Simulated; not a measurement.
**Single-point calculation, with input and output: MoTe2**

The run: single-point calculation of MoTe2 (P6₃/mmc, 6 atoms in the cell). Method and program: DFT r2SCAN, scalar-relativistic, plane waves, PAW, no spin polarisation.

The structure derives from a Materials Project entry. It belongs to a series of runs on one base structure; here: band edges sought over the zone.

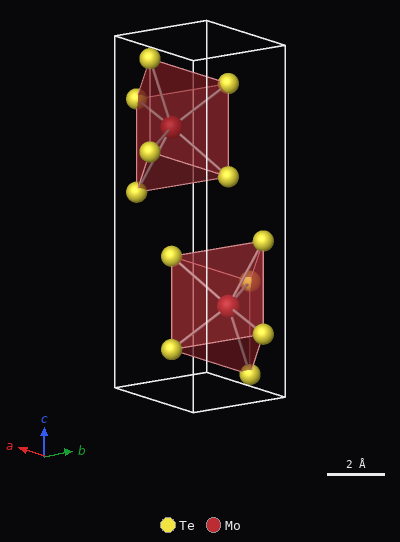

*The structure (polyhedral view of the cell of the calculation, seen at an oblique angle; polyhedra are completed across the faces of the cell). An atom can appear more than once, as a periodic image.*

### The input
```yaml
crystal:
  lattice:
    - [3.4878858052, 0.0, 0.0]
    - [-1.7439429026, 3.0205977128, 0.0]
    - [0.0, 0.0, 13.5775936696]
  atoms:
    - { symbol: Te, position: [0.3333333333, 0.6666666667, 0.6174956796] }
    - { symbol: Te, position: [0.6666666667, 0.3333333333, 0.1174956796] }
    - { symbol: Te, position: [0.6666666667, 0.3333333333, 0.3825043204] }
    - { symbol: Te, position: [0.3333333333, 0.6666666667, 0.8825043204] }
    - { symbol: Mo, position: [0.3333333333, 0.6666666667, 0.25] }
    - { symbol: Mo, position: [0.6666666667, 0.3333333333, 0.75] }
basis:
  ecutwfc: 500
kpoints:
  mp_grid: { grid: [12, 12, 2] }
  band_path: { path: [VBM, CBM], npoints: 2 }
hamiltonian:
  xc: r2scan
scf:
  occupations: { method: gaussian, width: 0.02 }
output:
  forces: true
  stress: true
  eigenvalues: true
checkpoint:
  read: start.run
  write: ck
  compress: false
  write_wavefunctions: false
  write_every: 100000
```

Run on 1 thread of Intel Xeon @ 2.50GHz (Skylake/Cascade Lake), 189 GiB of memory available, shared host.

Launch command:
```bash
dft run input.yaml --threads 1 --pin off --max-ram 2560MiB --backend cpu --events-out ev --progress --plain --runs-dir out
```

### Log
```
Engine: dft, x86_64-unknown-linux-gnu
Pseudopotentials: kind: paw
Pseudopotential: Te, paw, valence charge 16, recommended cutoff 500 eV (meta_gga), Te.paw
Pseudopotential: Mo, paw, valence charge 14, recommended cutoff 500 eV (meta_gga), Mo.paw
Functional definition: r2SCAN
  parameter k0 = 0.174
  parameter k1 = 0.065
  parameter a1 = 4.9479
  exchange = r2scan_x(k0 = k0, k1 = k1, a1 = a1)
  correlation = r2scan_c
Crystal: 6 atoms, lattice volume = 143.047 Å³
Basis set: ecut = 500 eV, 3637 PW (Γ), exchange–correlation on 108×108×400 points (64 copies of the dense FFT grid, shifted against one another)
Bands: 56, of which v1, the nominal top of the filled ones, is band 46 counted from 1 (45 counted from 0)
Symmetry: 24 space group operations
Space group: P63/mmc (ITA 194), of the structure as read, at distance tolerance 5.2e-5 Å
k-points: 38 of 288
Non-local potential: Te, projectors of the file, l = 0: 2, l = 1: 2, l = 2: 2, l = 3: 2
Non-local potential: Mo, projectors of the file, l = 0: 3, l = 1: 2, l = 2: 2, l = 3: 1
PAW form: soft (Blöchl's): semilocal exchange-correlation on the pseudo side does not see the compensation charge
PAW frozen core: Te, regenerated for the run's functional (the file was generated under x = pbe(κ = 0.804, μ = 0.2195149727645171), c = pbe(β = 0.06672455060314922))
PAW frozen core: Mo, regenerated for the run's functional (the file was generated under x = pbe(κ = 0.804, μ = 0.2195149727645171), c = pbe(β = 0.06672455060314922))
PAW one-centre angular grid: Te, 590 points (default); XC on 160 Gauss nodes
PAW one-centre angular grid: Mo, 590 points (default); XC on 160 Gauss nodes
Initial density: read from a saved state, or passed on in memory by an earlier SCF of this step, an earlier step, the calling program or the single point that the run made first
Initial wavefunctions: pseudopotential atomic-orbital guess
Functional: x = r2scan, c = r2scan; τ floored in thin density (d = 2e-4 eV/Å³)
iter 1 solved again at ethr=9.69e-8 eV; its pass at ethr=3.10e-3 eV (dr2=8.91e-5 eV) is discarded
SCF iter   1: F=—  HF=-37916.074836 eV  |F-HF|=—  |Δ(HF+E_count)|=         —  Δρ=5.92e-7  dr2=2.91e-10  dr2_τ=7.41e-11  ethr=9.69e-8  ⟨swp⟩=4.1  Hψ=14562  notcnv=0
eigensolver tolerance schedule: the retry pair's looser diagonalisation over-reported the residual by 306181.80 of it (diagonalisation noise at an unbounded share of the residual, at the tolerance the schedule requests for it); recorded, not acted on — ethr = c·dr2/N_el stays at c = 1.0e-1
preconditioner: auto → Resta (q_TF=auto, 2.535 Å⁻¹)  ε∞=6.4  [insulator: Δε(μ)=0.722 eV  Ē_g=8.032 eV  σ=0.020 eV  W_gap=1.00  n_scr=52 (ndim 8)  ℏωp=18.6 eV  f_vac=0.010  D(μ)=0.00/eV (n_scr^D=0)  ε∞_Penn≈6.4]
SCF iter   2: F=-37916.074836 eV  HF=-37916.074836 eV  |F-HF|=2.84e-10  |Δ(HF+E_count)|=   9.71e-8  Δρ=3.47e-7  dr2=1.73e-10  dr2_τ=6.43e-11  ethr=1.00e-12  ⟨swp⟩=7.7  Hψ=9042  notcnv=0
SCF 1 converged in 2 iterations: F = -37916.074836 eV  dr2 = 1.73e-10
  greatest PAW one-centre occupation: 0.997 electrons in one spin orbital (limit 2), on the Te atom at site 3 (counted from 0), in its partial waves of l = 2
NSCF: frozen V_eff on 28 k-points
NSCF: frozen V_eff on 28 k-points
NSCF: frozen V_eff on 28 k-points
NSCF: frozen V_eff on 28 k-points
NSCF: frozen V_eff on 3 k-points
NSCF: frozen V_eff on 11 k-points
NSCF: frozen V_eff on 16 k-points
NSCF: frozen V_eff on 3 k-points
NSCF: frozen V_eff on 10 k-points
NSCF: frozen V_eff on 5 k-points
NSCF: frozen V_eff on 13 k-points
NSCF: frozen V_eff on 7 k-points
NSCF: frozen V_eff on 11 k-points
NSCF: frozen V_eff on 5 k-points
NSCF: frozen V_eff on 3 k-points
SCF converged after 2 iterations
Free energy (F): -37916.074836 eV
Harris-Foulkes:  -37916.074836 eV  (|F-HF|=2.84e-10)
Internal energy: -37916.074836 eV  (E = F + TS)
E sigma→0 (E₀):  -37916.074836 eV
Fermi energy:    13.676167 eV
--- Per-component energies (eV) ---
  E_band       = -1146.928682
  E_kinetic    = 1610.650491
  E_local      = -6871.921088  (includes V_loc(G=0)·N_el)
  E_nonlocal   = -953.280379
  E_hartree    = 3913.920900
  E_xc         = -821.073971
  E_vxc        = -963.408011  (∫ρ·V_xc dr)
  E_paw        = -25182.496813  (= ΣΔE_a)
  E_vpaw       = -1857.843681  (= ΣTr[D̂ρ^β])
  E_aug_tail   = -0.000145  (compensation charges beyond the density's cutoff)
  E_vtau       = 61.033615  (kinetic-family band-sum trace: ∫τ·v_τ [+ j·A + Jᵃ·Aᵃ] dr)
  E_ewald      = -9612.570846
  E_core_change = 0.697015  (= ΣΔE_core)
  E_smearing   = -0.000000  (= −TS)
  E_closure    = 0.000000  (closes the sum)
  Σ components = -37916.074836   (vs F -37916.074836, Δ=0.00e0)
--- Forces (eV/Å), atoms counted from 1 ---
  atom   1  Te     0.00000000     0.00000000    -0.00038706
  atom   2  Te     0.00000000    -0.00000000    -0.00038706
  atom   3  Te     0.00000000    -0.00000000     0.00038706
  atom   4  Te     0.00000000     0.00000000     0.00038706
  atom   5  Mo    -0.00000000     0.00000000     0.00000000
  atom   6  Mo     0.00000000    -0.00000000     0.00000000
  max |Σ_I F_I| component: 9.25e-18 eV/Å
--- Stress (GPa, compression-positive) ---
        4.990529      -0.000000       0.000000
        0.000000       4.990529       0.000000
        0.000000       0.000000       4.975273
  P = ⅓ Tr σ = 4.9854 GPa (49.854 kbar)
--- Band table (eV; the first three rows and the last of 38) ---
  k-point 0: bands = ["-49.5556", "-49.5556", "-24.4466", "-24.4466", "-24.4457", "-24.4457", "-24.4271", "-24.4271", "-24.4265", "-24.4265", "-24.3734", "-24.3734", "-24.3699", "-24.3699", "-24.3597", "-24.3597", "-24.3564", "-24.3564", "-24.3482", "-24.3458", "-24.3376", "-24.3353", "-23.0027", "-23.0027", "-22.8274", "-22.8274", "-22.8274", "-22.8274", "-0.6197", "-0.1478", "0.2798", "1.0194", "6.7696", "8.4439", "9.7333", "11.2466", "11.2466", "11.2714", "11.2714", "12.0478", "12.0672", "12.0672", "12.1222", "12.1222", "13.0879", "13.3160", "16.2795", "16.2795", "16.4741", "16.4741", "16.5042", "16.5042", "16.8805", "16.8805", "19.8308", "20.0935"]
  k-point 1: bands = ["-49.5556", "-49.5556", "-24.4462", "-24.4462", "-24.4462", "-24.4462", "-24.4268", "-24.4268", "-24.4268", "-24.4268", "-24.3719", "-24.3719", "-24.3719", "-24.3719", "-24.3579", "-24.3579", "-24.3579", "-24.3579", "-24.3471", "-24.3471", "-24.3363", "-24.3363", "-23.0027", "-23.0027", "-22.8274", "-22.8274", "-22.8274", "-22.8274", "-0.4561", "-0.4561", "0.7151", "0.7151", "7.3918", "7.3918", "11.0352", "11.0352", "11.2587", "11.2587", "11.2587", "11.2587", "12.0950", "12.0950", "12.0950", "12.0950", "13.2547", "13.2547", "16.3238", "16.3238", "16.3238", "16.3238", "16.7442", "16.7442", "16.7442", "16.7442", "20.0177", "20.0177"]
  k-point 2: bands = ["-49.5548", "-49.5548", "-24.4456", "-24.4447", "-24.4447", "-24.4439", "-24.4291", "-24.4284", "-24.4254", "-24.4248", "-24.3742", "-24.3738", "-24.3707", "-24.3706", "-24.3624", "-24.3599", "-24.3593", "-24.3566", "-24.3472", "-24.3451", "-24.3366", "-24.3343", "-22.9959", "-22.9958", "-22.8390", "-22.8390", "-22.8294", "-22.8294", "-0.5118", "-0.0416", "0.3607", "1.0874", "6.8867", "8.5529", "9.6789", "11.0128", "11.0522", "11.3281", "11.3626", "11.7034", "11.9199", "11.9858", "12.0782", "12.0935", "13.1873", "13.2237", "15.9402", "16.0685", "16.1092", "16.2435", "16.3175", "16.3180", "16.6095", "16.6787", "20.2753", "20.5195"]
  k-point 37: bands = ["-49.5423", "-49.5423", "-24.4624", "-24.4624", "-24.4286", "-24.4286", "-24.4122", "-24.4122", "-24.4113", "-24.4113", "-24.3952", "-24.3952", "-24.3785", "-24.3785", "-24.3651", "-24.3651", "-24.3649", "-24.3649", "-24.3401", "-24.3401", "-24.3204", "-24.3204", "-22.9704", "-22.9704", "-22.9101", "-22.9101", "-22.8925", "-22.8925", "2.2437", "2.2437", "2.4421", "2.4421", "8.0381", "8.0381", "8.1620", "8.1620", "8.9021", "8.9021", "9.1543", "9.1543", "10.3527", "10.3527", "10.9964", "10.9964", "12.9744", "12.9744", "14.3367", "14.3367", "14.9234", "14.9234", "15.8050", "15.8050", "17.1767", "17.1767", "18.5441", "18.5441"]
```

### Results in brief

```csv
quantity,value
outcome,converged
space group (tolerance 0.01 Å),P6₃/mmc (194)
electrons treated,92
free energy,−37916.0748 eV
Fermi energy,13.676 eV
gap on the k-point mesh,0.72 eV
gap on the band path,0.67 eV
pressure,4.99 GPa
largest force (length of the vector),under 0.001 eV/Å
wall time,2.3 min
peak memory,0.86 GiB
```
